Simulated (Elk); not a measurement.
**CaS (Fm-3m): refractive index against wavelength**

The refractive index of CaS (Fm-3m) below the direct gap (3.00 eV on the mesh) is read from one computed spectrum, n = √(Re ε).

Symmetry: Fm-3m, No. 225, cubic system. The conventional cell has a = 5.686 Å, b = 5.686 Å, c = 5.686 Å, α = 90.00°, β = 90.00°, γ = 90.00°. Around Ca on site a lie 6 S at 2.84 Å. S on site b is surrounded by 6 Ca at 2.84 Å.

Method: Elk 11.2.3 (patched build), LDA, independent particles, k-mesh 10×10×10, Lorentzian half width 0.15 eV.

Launch of the response step: `OMP_NUM_THREADS=4 elk`. The run took 7 s, its band step included, on 4 threads of Arm Neoverse V1 (shared host).

```
wavelength (nm)  photon energy E (eV)       n
           2000                 0.620  2.3545
           1550                 0.800  2.3631
           1310                 0.946  2.3720
           1064                 1.165  2.3886
            850                 1.459  2.4179
            700                 1.771  2.4603
            633                 1.959       ?
```

In the single-oscillator model n² − 1 = E₀E_d/(E₀² − E²), so 1/(n² − 1) = E₀/E_d − E²/(E₀E_d) is linear in E².

Working, on the rows shown:

| x = E² (eV²) | y = 1/(n² − 1) |
| --- | --- |
| 0.384302 | 0.220086 |
| 0.639837 | 0.218139 |
| 0.895757 | 0.216152 |
| 1.35784 | 0.212521 |
| 2.12762 | 0.206346 |
| 3.13716 | 0.197899 |

Means: x̄ = 1.4238, ȳ = 0.21186. Σ(x − x̄)(y − ȳ) = -0.04358, Σ(x − x̄)² = 5.409. Slope = -0.04358 / 5.409 = -0.008057; intercept = ȳ − slope · x̄ = 0.22333. Turned back into n, the line misses the rows shown by at most 0.00079.

What does the fit predict for the withheld row, and how well does it do?

At x = 3.8364 the line gives y = 0.19242, that is 2.4894. The run gave 2.4928, so the extrapolation is off by 0.0034, 2 % of the range in the table.

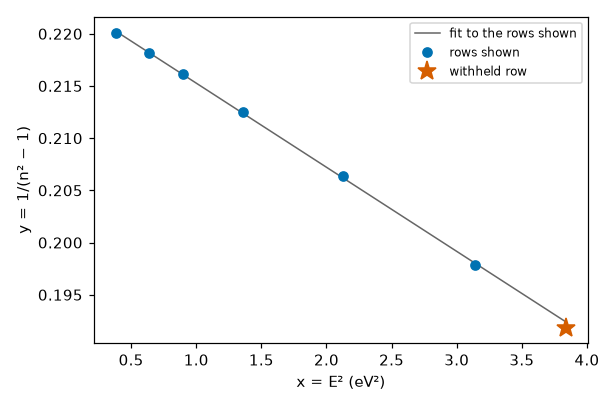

Refitted with all rows, the slope is -0.008182 and the intercept 0.22346. These give E₀ = √(intercept/−slope) = 5.23 eV and E_d = E₀/intercept = 23.4 eV; E₀ is 1.7 times the direct gap. The electronic limit at long wavelengths, without lattice vibrations, is n = √(1 + 1/intercept) = 2.340. The cell comes from an older database entry, whose edges can be off by a per cent or so. Excitons are left out and so are local fields; LDA gaps are as a rule too small. The values come from a sum over the points of one k-mesh and carry its error, which grows as the direct gap shrinks.

[Logs are printed without paths, hosts, clocks, repeated set-up lines and the standing remarks that a program may print on its own settings, such as how far it seeks lower states.]
